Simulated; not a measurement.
# AgWS4: what a guessed cell relaxes into, part 3 of 3

The task: take a trial cell of AgWS4 to zero force and stress.

DFT PBE, scalar-relativistic, plane waves, PAW.

### Step 4. Full relaxation

The end of the coarse run is made exact in the group found at a tolerance of 0.06 Å and reduced to its primitive cell.

File input.yaml:

```yaml
crystal:
  lattice:
    - [0.0, 3.6530309009, 3.6530309009]
    - [3.6530309009, 0.0, 3.6530309009]
    - [3.6530309009, 3.6530309009, 0.0]
  atoms:
    - { symbol: Ag, position: [0.75, 0.75, 0.75] }
    - { symbol: W, position: [0.5, 0.5, 0.5] }
    - { symbol: S, position: [0.1254199683, 0.1254199683, 0.1254199683] }
    - { symbol: S, position: [0.1254199683, 0.1254199683, 0.6237400952] }
    - { symbol: S, position: [0.1254199683, 0.6237400952, 0.1254199683] }
    - { symbol: S, position: [0.6237400952, 0.1254199683, 0.1254199683] }
basis:
  ecutwfc: 420
kpoints:
  mp_grid: { grid: [10, 10, 10] }
hamiltonian:
  xc: pbe
scf:
  occupations: { method: gaussian, width: 0.1 }
output:
  forces: true
  stress: true
  eigenvalues: true
  write_density: true
  write_potential: true
  elf: true
  volumetric_format: npy
relax:
  adjacent_minimum: "off"
  f_tol: 0.01
  max_steps: 80
  cell: { stress_tol: 0.05 }
```

Launch:

```bash
> dft run input.yaml --threads 1 --pin off --max-ram 2048MiB --backend cpu --events-out ev --progress --plain --runs-dir out
```

Log:

```text
Warning: RAYON_NUM_THREADS=1 ignored (pool sized by the plan → 1); use --threads N
Engine: dft, aarch64-unknown-linux-gnu
Pseudopotentials: kind: paw
Pseudopotential: Ag, paw, valence charge 19, recommended cutoff 420 eV (normal), Ag.paw
Pseudopotential: W, paw, valence charge 14, recommended cutoff 420 eV (normal), W.paw
Pseudopotential: S, paw, valence charge 6, recommended cutoff 420 eV (normal), S.paw
Functional definition: PBE
  parameter kappa = 0.804
  parameter beta = 0.06672455060314922
  exchange = pbe_x(kappa = kappa, mu = beta*pi^2/3)
  correlation = pbe_c(beta = beta)
Crystal: 6 atoms, lattice volume = 97.497 Å³
Basis set: ecut = 420 eV, 1917 PW (Γ), exchange–correlation on 72×72×72 points (8 copies of the dense FFT grid, shifted against one another)
Bands: 35, of which v1, the nominal top of the filled ones, is band 29 counted from 1 (28 counted from 0)
Symmetry: 24 space group operations
Space group: F-43m (ITA 216), of the structure as read, at distance tolerance 4.6e-5 Å
k-points: 47 of 1000 (time reversal used)
Non-local potential: Ag, projectors of the file, l = 0: 3, l = 1: 2, l = 2: 2, l = 3: 1
Non-local potential: W, projectors of the file, l = 0: 3, l = 1: 2, l = 2: 2, l = 3: 1
Non-local potential: S, projectors of the file, l = 0: 2, l = 1: 2, l = 2: 2
PAW form: soft (Blöchl's): semilocal exchange-correlation on the pseudo side does not see the compensation charge
PAW one-centre angular grid: Ag, 590 points (default); XC on 64 Gauss nodes
PAW one-centre angular grid: W, 590 points (default); XC on 64 Gauss nodes
PAW one-centre angular grid: S, 110 points (default); XC on 64 Gauss nodes
Initial density: superposition of atomic densities (neutral atoms: chi_scale 0, normalization atom), corrected by the library's trained network
Initial wavefunctions: pseudopotential atomic-orbital guess
Functional: x = pbe(κ = 0.804, μ = 0.2195149727645171), c = pbe(β = 0.06672455060314922)
SCF iter   1: F=—  HF=-21575.022495 eV  |F-HF|=—  |Δ(HF+E_count)|=         —  Δρ=5.83e-3  dr2=4.77e-2  ethr=1.77e-3  ⟨swp⟩=5.4  Hψ=6457  notcnv=0
preconditioner: auto → Kerker (q_TF=auto, 2.495 Å⁻¹)  [metal: Δε(μ)=0.007 eV  Ē_g=7.040 eV  σ=0.100 eV  W_gap=0.04  n_scr=26 (ndim 8)  ℏωp=24.1 eV  f_vac=0.000  D(μ)=7.96/eV (n_scr^D=88)]
SCF iter   2: F=—  HF=-21575.016597 eV  |F-HF|=—  |Δ(HF+E_count)|=   5.90e-3  Δρ=3.36e-3  dr2=1.81e-2  ethr=8.37e-5  ⟨swp⟩=1.0  Hψ=2021  notcnv=0
SCF iter   3: F=—  HF=-21575.013271 eV  |F-HF|=—  |Δ(HF+E_count)|=   3.33e-3  Δρ=6.37e-4  dr2=2.63e-4  ethr=3.18e-5  ⟨swp⟩=2.2  Hψ=2500  notcnv=0
SCF iter   4: F=—  HF=-21575.013248 eV  |F-HF|=—  |Δ(HF+E_count)|=   2.28e-5  Δρ=2.69e-4  dr2=4.07e-5  ethr=4.62e-7  ⟨swp⟩=2.0  Hψ=2667  notcnv=0
SCF iter   5: F=—  HF=-21575.013285 eV  |F-HF|=—  |Δ(HF+E_count)|=   3.67e-5  Δρ=5.12e-5  dr2=6.35e-6  ethr=7.14e-8  ⟨swp⟩=2.1  Hψ=1899  notcnv=0
SCF iter   6: F=-21575.013284 eV  HF=-21575.013284 eV  |F-HF|=1.83e-8  |Δ(HF+E_count)|=   8.44e-7  Δρ=7.87e-6  dr2=6.16e-8  ethr=1.75e-10  ⟨swp⟩=8.9  Hψ=11879  notcnv=0
SCF 1 converged in 6 iterations: F = -21575.013284 eV  dr2 = 6.16e-8
relax step   1: F+E_penalty+E_count = -21575.01328373 eV  Δ(F+E_penalty+E_count) = +0.000e0 eV  max|allowed force component| = 6.168e-2 eV/Å  Δτ_max = 0.0000 Å  P = +0.126 GPa  Ω = 97.497 Å³  (6 SCF iters, dr2 threshold 1.00e-7 eV, accepted)
Crystal: 6 atoms, lattice volume = 97.644 Å³
Initial density: handed on by an earlier stage of this run
Initial wavefunctions: those handed on with the density
iter 1 solved again at ethr=2.15e-7 eV; its pass at ethr=3.10e-3 eV (dr2=1.23e-4 eV) is discarded
SCF iter   1: F=—  HF=-21575.014417 eV  |F-HF|=—  |Δ(HF+E_count)|=         —  Δρ=2.41e-4  dr2=1.17e-4  ethr=2.15e-7  ⟨swp⟩=2.0  Hψ=7136  notcnv=0
preconditioner: auto → Kerker (q_TF=auto, 2.494 Å⁻¹)  [metal: Δε(μ)=0.029 eV  Ē_g=7.010 eV  σ=0.100 eV  W_gap=0.16  n_scr=26 (ndim 8)  ℏωp=24.1 eV  f_vac=0.000  D(μ)=8.17/eV (n_scr^D=112)]
SCF iter   2: F=—  HF=-21575.014443 eV  |F-HF|=—  |Δ(HF+E_count)|=   2.59e-5  Δρ=1.24e-4  dr2=2.99e-5  ethr=2.06e-7  ⟨swp⟩=1.0  Hψ=1645  notcnv=0
SCF iter   3: F=—  HF=-21575.014441 eV  |F-HF|=—  |Δ(HF+E_count)|=   2.12e-6  Δρ=2.30e-5  dr2=6.62e-7  ethr=5.24e-8  ⟨swp⟩=1.6  Hψ=1679  notcnv=0
iter 4 did not close the SCF: its close was put off for the readings that it lacked (scf_convergence_deferred on its scf_iter line)
SCF iter   4: F=-21575.014441 eV  HF=-21575.014441 eV  |F-HF|=3.31e-8  |Δ(HF+E_count)|=   1.03e-7  Δρ=7.66e-6  dr2=7.98e-8  ethr=1.16e-9  ⟨swp⟩=2.0  Hψ=2776  notcnv=0
iter 5 did not close the SCF: its close was put off for the readings that it lacked (scf_convergence_deferred on its scf_iter line)
SCF iter   5: F=-21575.014441 eV  HF=-21575.014441 eV  |F-HF|=5.45e-9  |Δ(HF+E_count)|=   6.46e-9  Δρ=2.54e-6  dr2=8.38e-9  ethr=1.40e-10  ⟨swp⟩=2.0  Hψ=2425  notcnv=0
SCF iter   6: F=-21575.014441 eV  HF=-21575.014441 eV  |F-HF|=5.09e-11  |Δ(HF+E_count)|=  1.31e-10  Δρ=3.75e-7  dr2=1.51e-10  ethr=1.47e-11  ⟨swp⟩=5.4  Hψ=8553  notcnv=0
SCF 2 converged in 6 iterations: F = -21575.014441 eV  dr2 = 1.51e-10
relax step   2: F+E_penalty+E_count = -21575.01444057 eV  Δ(F+E_penalty+E_count) = -1.157e-3 eV  max|allowed force component| = 3.568e-2 eV/Å  Δτ_max = 0.0033 Å  P = -0.005 GPa  Ω = 97.644 Å³  energy of the carried Pulay correction = -2.337e-5 eV  (6 SCF iters, dr2 threshold 2.38e-7 eV, accepted)
Crystal: 6 atoms, lattice volume = 97.593 Å³
iter 1 solved again at ethr=9.54e-8 eV; its pass at ethr=3.10e-3 eV (dr2=5.44e-5 eV) is discarded
SCF iter   1: F=—  HF=-21575.014970 eV  |F-HF|=—  |Δ(HF+E_count)|=         —  Δρ=2.13e-4  dr2=4.02e-5  ethr=9.54e-8  ⟨swp⟩=2.5  Hψ=6811  notcnv=0
preconditioner: auto → Kerker (q_TF=auto, 2.494 Å⁻¹)  [metal: Δε(μ)=0.028 eV  Ē_g=7.013 eV  σ=0.100 eV  W_gap=0.16  n_scr=26 (ndim 8)  ℏωp=24.1 eV  f_vac=0.000  D(μ)=8.22/eV (n_scr^D=112)]
SCF iter   2: F=—  HF=-21575.014998 eV  |F-HF|=—  |Δ(HF+E_count)|=   2.83e-5  Δρ=1.22e-4  dr2=1.34e-5  ethr=7.06e-8  ⟨swp⟩=1.0  Hψ=1645  notcnv=0
SCF iter   3: F=—  HF=-21575.014997 eV  |F-HF|=—  |Δ(HF+E_count)|=   8.32e-7  Δρ=1.78e-5  dr2=5.58e-7  ethr=2.35e-8  ⟨swp⟩=2.4  Hψ=2436  notcnv=0
iter 4 did not close the SCF: its close was put off for the readings that it lacked (scf_convergence_deferred on its scf_iter line)
SCF iter   4: F=-21575.014997 eV  HF=-21575.014997 eV  |F-HF|=1.99e-8  |Δ(HF+E_count)|=   8.12e-8  Δρ=7.02e-6  dr2=4.86e-8  ethr=9.78e-10  ⟨swp⟩=2.1  Hψ=2373  notcnv=0
iter 5 did not close the SCF: its close was put off for the readings that it lacked (scf_convergence_deferred on its scf_iter line)
SCF iter   5: F=-21575.014997 eV  HF=-21575.014997 eV  |F-HF|=1.86e-9  |Δ(HF+E_count)|=   8.12e-9  Δρ=2.11e-6  dr2=3.40e-9  ethr=8.52e-11  ⟨swp⟩=2.0  Hψ=2893  notcnv=0
SCF iter   6: F=-21575.014997 eV  HF=-21575.014997 eV  |F-HF|=1.46e-11  |Δ(HF+E_count)|=  3.31e-10  Δρ=3.90e-7  dr2=1.39e-10  ethr=5.96e-12  ⟨swp⟩=4.9  Hψ=8912  notcnv=0
SCF 3 converged in 6 iterations: F = -21575.014997 eV  dr2 = 1.39e-10
relax step   3: F+E_penalty+E_count = -21575.01499711 eV  Δ(F+E_penalty+E_count) = -5.565e-4 eV  max|allowed force component| = 2.280e-3 eV/Å  Δτ_max = 0.0048 Å  P = +0.054 GPa  Ω = 97.593 Å³  energy of the carried Pulay correction = -1.519e-5 eV  (6 SCF iters, dr2 threshold 7.96e-8 eV, accepted)
Crystal: 6 atoms, lattice volume = 97.652 Å³
iter 1 solved again at ethr=2.29e-8 eV; its pass at ethr=3.10e-3 eV (dr2=1.30e-5 eV) is discarded
SCF iter   1: F=—  HF=-21575.014965 eV  |F-HF|=—  |Δ(HF+E_count)|=         —  Δρ=6.46e-5  dr2=1.29e-5  ethr=2.29e-8  ⟨swp⟩=2.0  Hψ=7116  notcnv=0
preconditioner: auto → Kerker (q_TF=auto, 2.494 Å⁻¹)  [metal: Δε(μ)=0.028 eV  Ē_g=7.010 eV  σ=0.100 eV  W_gap=0.16  n_scr=26 (ndim 8)  ℏωp=24.1 eV  f_vac=0.000  D(μ)=8.22/eV (n_scr^D=112)]
SCF iter   2: F=—  HF=-21575.015003 eV  |F-HF|=—  |Δ(HF+E_count)|=   3.75e-5  Δρ=3.32e-5  dr2=3.59e-6  ethr=2.27e-8  ⟨swp⟩=1.0  Hψ=1645  notcnv=0
SCF iter   3: F=—  HF=-21575.015000 eV  |F-HF|=—  |Δ(HF+E_count)|=   3.06e-6  Δρ=4.08e-6  dr2=3.05e-8  ethr=6.30e-9  ⟨swp⟩=1.1  Hψ=1653  notcnv=0
iter 4 did not close the SCF: its close was put off for the readings that it lacked (scf_convergence_deferred on its scf_iter line)
SCF iter   4: F=-21575.015000 eV  HF=-21575.015000 eV  |F-HF|=2.62e-9  |Δ(HF+E_count)|=   5.73e-9  Δρ=1.50e-6  dr2=3.76e-9  ethr=5.36e-11  ⟨swp⟩=2.9  Hψ=3136  notcnv=0
iter 5 did not close the SCF: its close was put off for the readings that it lacked (scf_convergence_deferred on its scf_iter line)
SCF iter   5: F=-21575.015000 eV  HF=-21575.015000 eV  |F-HF|=1.02e-10  |Δ(HF+E_count)|=  6.04e-10  Δρ=3.96e-7  dr2=1.91e-10  ethr=6.60e-12  ⟨swp⟩=2.6  Hψ=2657  notcnv=0
SCF iter   6: F=-21575.015000 eV  HF=-21575.015000 eV  |F-HF|=3.64e-12  |Δ(HF+E_count)|=  1.46e-11  Δρ=6.43e-8  dr2=2.86e-12  ethr=1.00e-12  ⟨swp⟩=4.9  Hψ=7585  notcnv=0
SCF 4 converged in 6 iterations: F = -21575.015000 eV  dr2 = 2.86e-12
relax step   4: F+E_penalty+E_count = -21575.01499966 eV  Δ(F+E_penalty+E_count) = -2.557e-6 eV  max|allowed force component| = 2.900e-5 eV/Å  Δτ_max = 0.0003 Å  P = -0.001 GPa  Ω = 97.652 Å³  energy of the carried Pulay correction = -2.449e-5 eV  (6 SCF iters, accepted)
Initial wavefunctions: pseudopotential atomic-orbital guess (no wavefunctions were taken with the density)
iter 1 solved again at ethr=4.44e-7 eV; its pass at ethr=3.10e-3 eV (dr2=2.53e-4 eV) is discarded
SCF iter   1: F=—  HF=-21575.014994 eV  |F-HF|=—  |Δ(HF+E_count)|=         —  Δρ=2.45e-6  dr2=1.45e-9  ethr=4.44e-7  ⟨swp⟩=3.0  Hψ=10132  notcnv=0
eigensolver tolerance schedule: the retry pair's looser diagonalisation over-reported the residual by 175044.91 of it (diagonalisation noise at an unbounded share of the residual, at the tolerance the schedule requests for it); recorded, not acted on — ethr = c·dr2/N_el stays at c = 1.0e-1
preconditioner: auto → Kerker (q_TF=auto, 2.494 Å⁻¹)  [metal: Δε(μ)=0.029 eV  Ē_g=7.009 eV  σ=0.100 eV  W_gap=0.16  n_scr=26 (ndim 8)  ℏωp=24.1 eV  f_vac=0.000  D(μ)=8.22/eV (n_scr^D=112)]
SCF iter   2: F=—  HF=-21575.015023 eV  |F-HF|=—  |Δ(HF+E_count)|=   2.93e-5  Δρ=1.20e-6  dr2=4.16e-10  ethr=2.54e-12  ⟨swp⟩=4.0  Hψ=4754  notcnv=0
SCF iter   3: F=—  HF=-21575.015023 eV  |F-HF|=—  |Δ(HF+E_count)|=  1.06e-10  Δρ=5.98e-7  dr2=1.08e-10  ethr=1.00e-12  ⟨swp⟩=1.0  Hψ=1645  notcnv=0
iter 4 did not close the SCF: its close was put off for the readings that it lacked (scf_convergence_deferred on its scf_iter line)
SCF iter   4: F=-21575.015023 eV  HF=-21575.015023 eV  |F-HF|=7.28e-12  |Δ(HF+E_count)|=  3.27e-11  Δρ=4.80e-8  dr2=1.16e-12  ethr=1.00e-12  ⟨swp⟩=1.0  Hψ=1645  notcnv=0
iter 5 did not close the SCF: its close was put off for the readings that it lacked (scf_convergence_deferred on its scf_iter line)
SCF iter   5: F=-21575.015023 eV  HF=-21575.015023 eV  |F-HF|=1.09e-11  |Δ(HF+E_count)|=  1.09e-11  Δρ=1.70e-8  dr2=2.88e-13  ethr=1.00e-12  ⟨swp⟩=1.0  Hψ=1645  notcnv=0
iter 6 did not close the SCF: its close was put off for the readings that it lacked (scf_convergence_deferred on its scf_iter line)
SCF iter   6: F=-21575.015023 eV  HF=-21575.015023 eV  |F-HF|=0.00e0  |Δ(HF+E_count)|=  3.64e-12  Δρ=7.64e-9  dr2=4.41e-14  ethr=1.00e-12  ⟨swp⟩=1.0  Hψ=1645  notcnv=0
iter 7 did not close the SCF: its close was put off for the readings that it lacked (scf_convergence_deferred on its scf_iter line)
SCF iter   7: F=-21575.015023 eV  HF=-21575.015023 eV  |F-HF|=3.64e-12  |Δ(HF+E_count)|=  3.64e-12  Δρ=2.40e-9  dr2=4.73e-15  ethr=1.00e-12  ⟨swp⟩=1.0  Hψ=1645  notcnv=0
SCF iter   8: F=-21575.015023 eV  HF=-21575.015023 eV  |F-HF|=7.28e-12  |Δ(HF+E_count)|=  3.64e-12  Δρ=5.32e-10  dr2=3.40e-16  ethr=1.00e-12  ⟨swp⟩=2.0  Hψ=4376  notcnv=0
SCF 5 converged in 8 iterations: F = -21575.015023 eV  dr2 = 3.40e-16
relax step   5: F+E_penalty+E_count = -21575.01502315 eV  Δ(F+E_penalty+E_count) = -2.349e-5 eV  max|allowed force component| = 2.879e-5 eV/Å  Δτ_max = 0.0000 Å  P = -0.001 GPa  Ω = 97.652 Å³  stress off target by 9.24e-4 GPa  SCF on the basis re-selected at this cell (its energy is not comparable with the rows above)  (8 SCF iters)
basis re-selected at this cell: Δ(F+E_penalty+E_count) = -2.349e-5 eV, ΔP = -0.000 GPa vs the last step (what re-selecting the basis moved, of the pressure what is left beyond the Pulay correction that the steps carried, after the strain that the cell walked since its last selection, with what the two solves' SCF thresholds leave and, on support functions, any second-order correction that the steps lacked; it is no measure of the basis error at this ecutwfc). This SCF's stress stands 9.24e-4 GPa from its target on what of the cell is left free (relax.cell.stress_tol is 5.00e-2 GPa) and its largest allowed force component is 2.88e-5 eV/Å (relax.f_tol is 1.00e-2 eV/Å): within both
SCF converged after 8 iterations
Free energy (F): -21575.015023 eV
Harris-Foulkes:  -21575.015023 eV  (|F-HF|=7.28e-12)
Internal energy: -21574.973925 eV  (E = F + TS)
E sigma→0 (E₀):  -21574.994474 eV
Entropy (-TS):   -0.041098 eV (-6.850 meV/atom)
Fermi energy:    13.295138 eV
--- Per-component energies (eV) ---
  E_band       = -380.184127
  E_kinetic    = 1395.902091
  E_local      = -4071.666285  (includes V_loc(G=0)·N_el)
  E_nonlocal   = 203.215913
  E_hartree    = 1733.608119
  E_xc         = -834.432521
  E_vxc        = -816.225592  (∫ρ·V_xc dr)
  E_paw        = -14866.593638  (= ΣΔE_a)
  E_vpaw       = -558.626753  (= ΣTr[D̂ρ^β])
  E_aug_tail   = 0.000259  (compensation charges beyond the density's cutoff)
  E_ewald      = -5135.007864
  E_smearing   = -0.041098  (= −TS)
  E_closure    = 0.000000  (closes the sum)
  Σ components = -21575.015023   (vs F -21575.015023, Δ=0.00e0)
--- Forces (eV/Å), atoms counted from 1 ---
  atom   1  Ag    -0.00000000     0.00000000    -0.00000000
  atom   2  W      0.00000000    -0.00000000    -0.00000000
  atom   3  S      0.00002879     0.00002879     0.00002879
  atom   4  S     -0.00002879    -0.00002879     0.00002879
  atom   5  S     -0.00002879     0.00002879    -0.00002879
  atom   6  S      0.00002879    -0.00002879    -0.00002879
  max |Σ_I F_I| component: 6.87e-17 eV/Å
--- Stress (GPa, compression-positive) ---
       -0.000924       0.000000       0.000000
        0.000000      -0.000924      -0.000000
        0.000000      -0.000000      -0.000924
  P = ⅓ Tr σ = -0.0009 GPa (-0.009 kbar)
--- Band table (eV; the first three rows and the last of 47) ---
  k-point 0: bands = ["-78.4670", "-61.4992", "-41.9620", "-41.9620", "-41.9620", "-25.6721", "-25.6721", "-25.6721", "-4.0770", "0.9937", "0.9937", "0.9937", "3.8694", "6.1593", "6.1593", "6.1593", "6.9672", "6.9672", "9.3191", "9.3191", "9.3191", "10.1695", "10.1695", "10.4522", "13.4581", "13.4581", "13.4581", "14.3151", "14.3151", "14.3151", "14.5642", "14.5642", "15.5427", "15.5427", "15.5427"]
  k-point 1: bands = ["-78.4670", "-61.4992", "-41.9620", "-41.9620", "-41.9620", "-25.6722", "-25.6721", "-25.6721", "-4.0199", "0.7002", "0.9701", "0.9701", "4.1590", "6.1656", "6.2332", "6.2332", "7.0431", "7.0431", "9.2918", "9.2918", "9.3016", "10.1420", "10.1420", "10.7255", "13.1436", "13.2561", "13.2561", "14.0889", "14.0889", "14.3234", "14.5129", "14.5129", "15.2640", "15.7902", "15.7992"]
  k-point 2: bands = ["-78.4670", "-61.4992", "-41.9620", "-41.9620", "-41.9620", "-25.6725", "-25.6722", "-25.6722", "-3.8543", "0.0733", "0.9104", "0.9104", "4.6564", "6.3767", "6.4158", "6.4158", "7.2823", "7.2823", "9.2092", "9.2092", "9.2240", "10.0810", "10.0810", "11.4433", "12.5553", "12.6243", "12.6243", "13.9790", "13.9790", "14.1985", "14.2267", "14.2267", "14.3453", "15.6906", "15.8088"]
  k-point 46: bands = ["-78.4670", "-61.4992", "-41.9620", "-41.9620", "-41.9620", "-25.6730", "-25.6727", "-25.6725", "-2.4548", "-2.1879", "0.5082", "0.5550", "6.4085", "6.5890", "7.2908", "7.3837", "8.5954", "8.8209", "8.8234", "8.9437", "9.0163", "9.8838", "10.0211", "10.1644", "10.7372", "11.7350", "12.4248", "12.8387", "12.9514", "13.3218", "13.6512", "14.2145", "14.5789", "15.0022", "16.0052"]
--- Relaxed structure (4 steps of the walk, 4 accepted, 1 SCFs on fresh bases) ---
  F+E_penalty+E_count = -21575.01502315 eV   max|allowed force component| = 2.879e-5 eV/Å   (the final SCF, on the basis selected at the relaxed cell)
  cell:  # Å, volume = 97.6516 Å³
    - [-1.1307083101531963e-32, 3.654963668464042, 3.654963668464042]
    - [3.654963668464042, -6.067692737709426e-34, 3.654963668464042]
    - [3.654963668464042, 3.654963668464042, -5.8088258889733044e-33]
  atoms:
    - { symbol: Ag, position: [0.7499999999999999, 0.7499999999999999, 0.7499999999999999] }
    - { symbol: W, position: [0.49999999999999994, 0.49999999999999994, 0.49999999999999994] }
    - { symbol: S, position: [0.12604064120896474, 0.12604064120896474, 0.12604064120896474] }
    - { symbol: S, position: [0.12604064120896474, 0.12604064120896474, 0.6218780763731054] }
    - { symbol: S, position: [0.12604064120896474, 0.6218780763731054, 0.12604064120896474] }
    - { symbol: S, position: [0.6218780763731054, 0.12604064120896474, 0.12604064120896474] }
```

It took 86 s on 1 thread of Arm Neoverse V1, shared host; peak memory 0.43 GiB.

Relaxation path:

```
step  E - E(step 1) (eV/cell)  largest force component (eV/Å)  pressure (GPa)  volume (Å³)
   1                   0.0000                          0.0617            0.13        97.50
   2                  -0.0012                          0.0357           -0.01        97.64
   3                  -0.0017                          0.0023            0.05        97.59
   4                  -0.0017                          0.0000            0.00        97.65
   5                  -0.0017                          0.0000            0.00        97.65
```

Step 1 is the start. Step 5 repeats the geometry before it on a plane-wave basis chosen anew for that cell, so its energy need not be comparable with the rows above.

Lengths and angles in the start's conventional setting:

|  | before | after | change |
| --- | --- | --- | --- |
| a (Å) | 7.306 | 7.310 | +0.1 % |
| b (Å) | 7.306 | 7.310 | +0.1 % |
| c (Å) | 7.306 | 7.310 | +0.1 % |
| volume (Å³/atom) | 16.25 | 16.28 | +0.2 % |
| shortest distance (Å) | 2.574 | 2.563 | -0.4 % |
| space group (0.01 Å) | F-43m | F-43m | same |

The run keeps the 24 symmetry operations of the start, so it could not have lowered the symmetry.

The maps below are laid out on this run's own conventional cell (a, b, c = 7.310, 7.310, 7.310 Å).

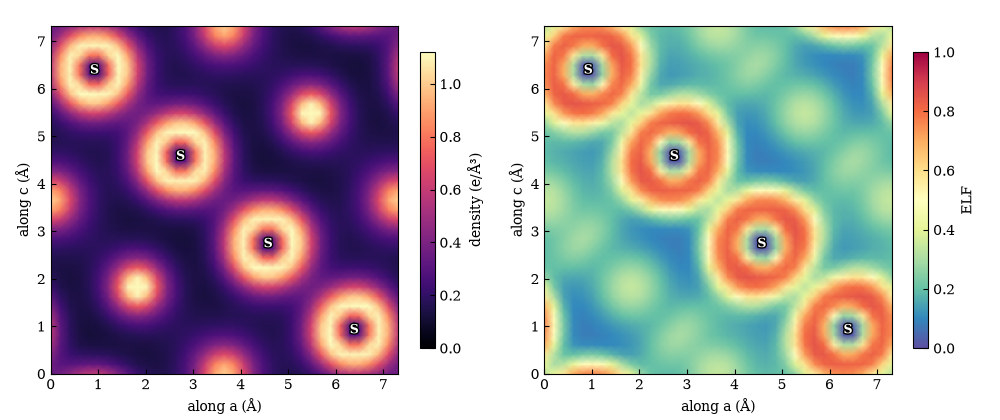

Density (left) and ELF (right) in a lattice plane of the grid's cell (edges 7.31 and 7.31 Å, at 0.126 of the third edge), which holds S. Only atoms in the plane are labelled; the density scale stops at 1.12 e/Å³. Both are smooth fields of the valence electrons: close to the nuclei they are not physical.

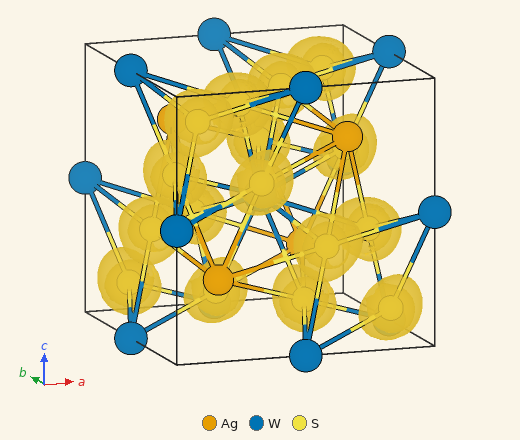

Surface of ELF = 0.80, drawn in one cell.

Outside the cores ELF peaks at 0.86 in the shell around S, 0.8 Å from S.

### Step 5. Summary of results

This closing draws on all 3 parts. Changes of volume or cell count from the first structure of part 1.

| quantity | value |
| --- | --- |
| symmetry at the end (tolerance 0.05 Å) | space group F-43m (No. 216) |
| conventional cell | a = 7.310 Å, b = 7.310 Å, c = 7.310 Å, α = 90.00°, β = 90.00°, γ = 90.00° |
| volume | 16.28 Å³/atom |
| energy over the elements | +1.44 eV/atom |
| gap on the mesh | none (metal) |

**Reading.** The space group F-43m (No. 216) is kept, and the volume per atom shrinks by 20.7 % from the first guess. The formation energy is positive, so the separate elements lie lower. No finished test with a distortion of lower symmetry is shown, so the end may be a saddle point. Spin-orbit coupling is left out for W. Spin polarisation is off in the runs that give these values; a magnetic solution could lie lower.
